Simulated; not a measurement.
# CoW3: single-point calculation

- system: CoW3 (4 atoms in the cell)
- method: DFT PBEsol, scalar-relativistic, plane waves, PAW, no spin polarisation

The structure derives from a Materials Project entry. It belongs to a series of runs on one base structure; here: atom 3 moved 0.15 A. Figures and captions count atoms from 1; the log counts them from 0 in places.

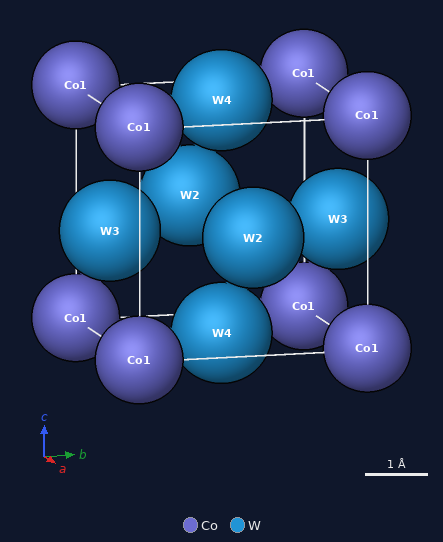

The input geometry (spheres-only view of the cell of the calculation, seen slightly off an axis; atoms are numbered from 1 in the order of the input). An atom can appear more than once, as a periodic image.

### Input file
```yaml
crystal:
  lattice:
    - [3.8582450427, 0.0, 0.0]
    - [0.0, 3.8582450427, 0.0]
    - [0.0, 0.0, 3.8582450427]
  atoms:
    - { symbol: Co, position: [0.0009748007, -0.0029953573, 0.0091948467] }
    - { symbol: W, position: [0.0009748007, 0.4970046427, 0.5091948467] }
    - { symbol: W, position: [0.497075598, 0.008986072, 0.4724154598] }
    - { symbol: W, position: [0.5009748007, 0.4970046427, 0.0091948467] }
basis:
  ecutwfc: 420
kpoints:
  mp_grid: { grid: [10, 10, 10] }
hamiltonian:
  xc: pbesol
scf:
  occupations: { method: gaussian, width: 0.15 }
output:
  forces: true
  stress: true
  eigenvalues: true
```

Machine: 2 threads of Arm Neoverse V2, 24 GiB of memory available, shared host.

Launched with:
```bash
dft run input.yaml --threads 2 --pin off --max-ram 5120MiB --backend cpu --events-out ev --progress --plain --runs-dir out
```

### Log
```
Engine: dft, aarch64-unknown-linux-gnu
Pseudopotentials: kind: paw
Pseudopotential: Co, paw, valence charge 17, recommended cutoff 420 eV (normal), Co.paw
Pseudopotential: W, paw, valence charge 14, recommended cutoff 420 eV (normal), W.paw
Functional definition: PBEsol
  exchange = pbesol_x
  correlation = pbesol_c
Crystal: 4 atoms, lattice volume = 57.434 Å³
Basis set: ecut = 420 eV, 1141 PW (Γ), exchange–correlation on 54×54×54 points (8 copies of the dense FFT grid, shifted against one another)
Bands: 36, of which v1, the nominal top of the filled ones, is band 30 counted from 1 (29 counted from 0)
Symmetry: 1 space group operations
Space group: P1 (ITA 1), of the structure as read, at distance tolerance 3.9e-5 Å
k-points: 504 of 1000 (time reversal used)
Non-local potential: Co, projectors of the file, l = 0: 3, l = 1: 2, l = 2: 3, l = 3: 1
Non-local potential: W, projectors of the file, l = 0: 3, l = 1: 2, l = 2: 2, l = 3: 1
PAW form: soft (Blöchl's): semilocal exchange-correlation on the pseudo side does not see the compensation charge
PAW frozen core: Co, regenerated for the run's functional, and the local potential with it (the file was generated under x = pbe(κ = 0.804, μ = 0.2195149727645171), c = pbe(β = 0.06672455060314922))
PAW frozen core: W, regenerated for the run's functional, and the local potential with it (the file was generated under x = pbe(κ = 0.804, μ = 0.2195149727645171), c = pbe(β = 0.06672455060314922))
PAW one-centre angular grid: Co, 590 points (default); XC on 64 Gauss nodes
PAW one-centre angular grid: W, 590 points (default); XC on 64 Gauss nodes
Initial density: superposition of atomic densities (neutral atoms: chi_scale 0, normalization atom), corrected by the library's trained network
Initial wavefunctions: pseudopotential atomic-orbital guess
Functional: x = pbesol(κ = 0.804, μ = 0.12345679012345678), c = pbesol(β = 0.046)
SCF iter   1: F=—  HF=-35861.619757 eV  |F-HF|=—  |Δ(HF+E_count)|=         —  Δρ=5.51e-2  dr2=1.54e0  ethr=1.77e-3  ⟨swp⟩=5.0  Hψ=62437  notcnv=0
preconditioner: auto → Kerker (q_TF=auto, 2.741 Å⁻¹)  [metal: Δε(μ)=0.001 eV  Ē_g=4.772 eV  σ=0.150 eV  W_gap=0.00  n_scr=18 (ndim 8)  ℏωp=25.5 eV  f_vac=0.000  D(μ)=4.82/eV (n_scr^D=56)]
SCF iter   2: F=—  HF=-35861.568046 eV  |F-HF|=—  |Δ(HF+E_count)|=   5.17e-2  Δρ=2.26e-2  dr2=3.05e-1  ethr=1.77e-3  ⟨swp⟩=2.0  Hψ=24059  notcnv=0  defer=280
SCF iter   3: F=—  HF=-35861.554505 eV  |F-HF|=—  |Δ(HF+E_count)|=   1.35e-2  Δρ=3.46e-3  dr2=1.08e-2  ethr=5.17e-4  ⟨swp⟩=1.0  Hψ=17585  notcnv=0  defer=280
SCF iter   4: F=—  HF=-35861.554021 eV  |F-HF|=—  |Δ(HF+E_count)|=   4.84e-4  Δρ=7.23e-4  dr2=1.49e-4  ethr=1.83e-5  ⟨swp⟩=1.2  Hψ=17735  notcnv=0  defer=281
SCF iter   5: F=—  HF=-35861.554003 eV  |F-HF|=—  |Δ(HF+E_count)|=   1.79e-5  Δρ=3.16e-4  dr2=4.70e-5  ethr=2.52e-7  ⟨swp⟩=2.1  Hψ=31202  notcnv=0  defer=281
SCF iter   6: F=—  HF=-35861.554000 eV  |F-HF|=—  |Δ(HF+E_count)|=   2.78e-6  Δρ=1.26e-4  dr2=8.18e-6  ethr=7.97e-8  ⟨swp⟩=1.0  Hψ=17657  notcnv=0  defer=287
SCF iter   7: F=—  HF=-35861.553999 eV  |F-HF|=—  |Δ(HF+E_count)|=   7.51e-7  Δρ=1.42e-5  dr2=1.12e-7  ethr=1.39e-8  ⟨swp⟩=1.0  Hψ=17616  notcnv=0  defer=287
SCF iter   8: F=-35861.553999 eV  HF=-35861.553999 eV  |F-HF|=2.12e-9  |Δ(HF+E_count)|=   3.17e-8  Δρ=3.01e-6  dr2=4.34e-9  ethr=1.69e-10  ⟨swp⟩=8.4  Hψ=64484  notcnv=0
SCF 1 converged in 8 iterations: F = -35861.553999 eV  dr2 = 4.34e-9
  greatest PAW one-centre occupation: 1.000 electrons in one spin orbital (limit 2), on the Co atom at site 0 (counted from 0), in its partial waves of l = 0
```

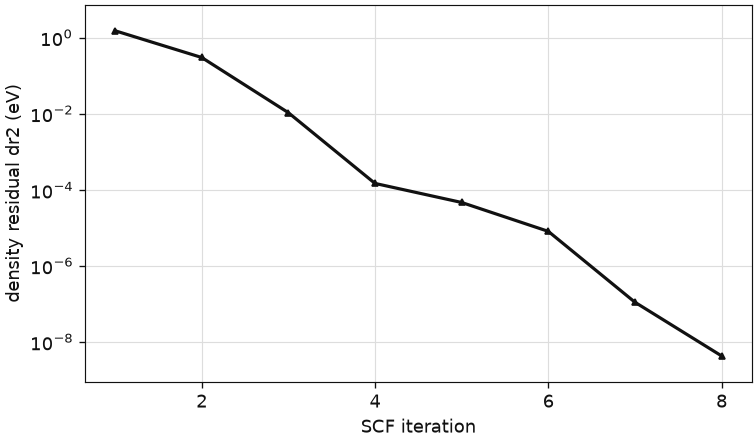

Convergence of the self-consistent field: density residual dr2 against the SCF iteration. The residual falls at every step.

```
SCF converged after 8 iterations
Free energy (F): -35861.553999 eV
Harris-Foulkes:  -35861.553999 eV  (|F-HF|=2.12e-9)
Internal energy: -35861.499164 eV  (E = F + TS)
E sigma→0 (E₀):  -35861.526582 eV
Entropy (-TS):   -0.054835 eV (-13.709 meV/atom)
Fermi energy:    21.651085 eV
--- Per-component energies (eV) ---
  E_band       = -447.739801
  E_kinetic    = 1809.799416
  E_local      = -4918.867258  (includes V_loc(G=0)·N_el)
  E_nonlocal   = 464.941200
  E_hartree    = 1992.694019
  E_xc         = -954.799922
  E_vxc        = -922.320280  (∫ρ·V_xc dr)
  E_paw        = -26789.872184  (= ΣΔE_a)
  E_vpaw       = -866.678386  (= ΣTr[D̂ρ^β])
  E_aug_tail   = -0.000128  (compensation charges beyond the density's cutoff)
  E_ewald      = -7466.248101
  E_core_change = 0.853796  (= ΣΔE_core)
  E_smearing   = -0.054835  (= −TS)
  E_closure    = 0.000000  (closes the sum)
  Σ components = -35861.553999   (vs F -35861.553999, Δ=0.00e0)
--- Forces (eV/Å), atoms counted from 1 ---
  atom   1  Co    -0.07011922    -0.07293693    -0.64296614
  atom   2  W     -0.14019684     0.43969890     0.12222907
  atom   3  W      0.19417043    -0.83999615     1.92399751
  atom   4  W      0.01614700     0.47324184    -1.40325010
  max |Σ_I F_I| component: 1.03e-5 eV/Å
--- Stress (GPa, compression-positive) ---
        1.195997      -0.024459      -0.122516
       -0.024459       2.464593      -0.290632
       -0.122516      -0.290632       1.175469
  P = ⅓ Tr σ = 1.6120 GPa (16.120 kbar)
--- Band table (eV; the first three rows and the last of 504) ---
  k-point 0: bands = ["-72.6762", "-51.8576", "-51.6755", "-51.6441", "-36.0982", "-36.0923", "-36.0817", "-16.6786", "-16.6543", "-16.6382", "-15.9343", "-15.9090", "-15.8996", "-15.4985", "-15.4830", "-15.4528", "12.5102", "15.2942", "16.5655", "16.5860", "17.0824", "17.1189", "17.1389", "20.5045", "20.5276", "20.5829", "22.0425", "22.0926", "24.5194", "24.6431", "24.6781", "24.6940", "24.8194", "24.9092", "25.9387", "26.1078"]
  k-point 1: bands = ["-72.6762", "-51.8537", "-51.6773", "-51.6461", "-36.0982", "-36.0922", "-36.0817", "-16.6623", "-16.6388", "-16.6164", "-15.9412", "-15.9106", "-15.9055", "-15.5137", "-15.5090", "-15.4673", "12.6659", "15.4135", "16.6244", "16.7020", "17.1494", "17.2199", "17.2426", "20.4681", "20.5786", "20.5905", "21.9378", "22.0953", "23.6570", "23.6738", "24.3365", "24.6302", "25.4005", "25.4802", "25.6944", "26.0949"]
  k-point 2: bands = ["-72.6762", "-51.8427", "-51.6839", "-51.6505", "-36.0981", "-36.0922", "-36.0816", "-16.6185", "-16.5949", "-16.5504", "-15.9604", "-15.9243", "-15.9165", "-15.6011", "-15.5417", "-15.5000", "13.1172", "15.7482", "16.7270", "17.0759", "17.3406", "17.5225", "17.5464", "20.2028", "20.7335", "20.7488", "21.5866", "22.1510", "22.6185", "22.6214", "23.4919", "24.4921", "24.8023", "25.3793", "25.3984", "25.9786"]
  k-point 503: bands = ["-72.6761", "-51.7476", "-51.7186", "-51.7082", "-36.0990", "-36.0932", "-36.0826", "-17.0731", "-16.5565", "-16.5475", "-16.5368", "-15.5481", "-15.5327", "-15.5240", "-15.5008", "-15.4727", "15.6890", "16.1778", "16.2026", "16.2239", "20.1900", "20.2418", "20.2837", "20.3276", "20.3575", "20.6918", "20.8068", "20.8605", "22.1573", "22.1714", "22.2044", "22.9870", "24.1728", "24.2248", "24.2538", "25.2687"]
```

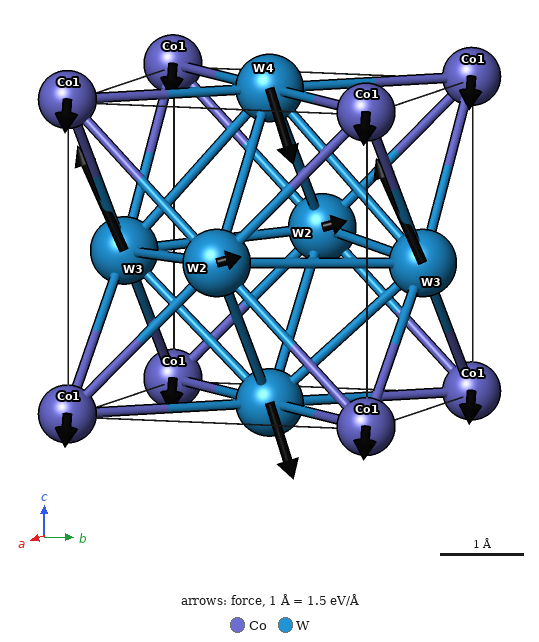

Forces on the atoms as black arrows (ball-and-stick view of the cell of the calculation, seen slightly off an axis; atoms are numbered from 1 in the order of the input). The largest act on W3 (2.11 eV/Å); W4 (1.48 eV/Å); Co1 (0.65 eV/Å). The geometry is not a stationary point of this energy.

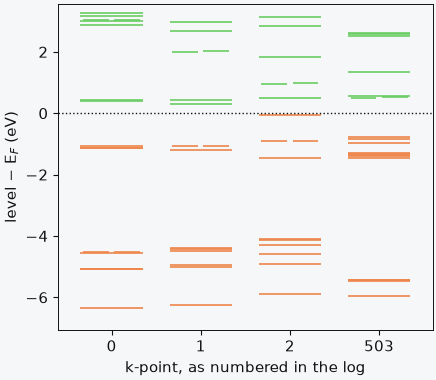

Kohn–Sham levels near the Fermi level (dotted) at the few k-points that the log prints; levels within 0.02 eV of each other stand side by side. The system is metallic on the full mesh.

### Key numbers

| quantity | value |
| --- | --- |
| outcome | converged |
| space group (tolerance 0.01 Å) | P1 (1) |
| electrons treated | 59 |
| free energy | −35861.5540 eV |
| Fermi energy | 21.651 eV |
| gap on the k-point mesh | none (metallic) |
| pressure | 1.61 GPa |
| largest force (length of the vector) | 2.108 eV/Å |
| wall time | 37 s (CPU time 74 s) |
| peak memory | 0.93 GiB |

The run has no spin polarisation, so a magnetic state may lie lower. Spin–orbit coupling is left out, which matters for W.
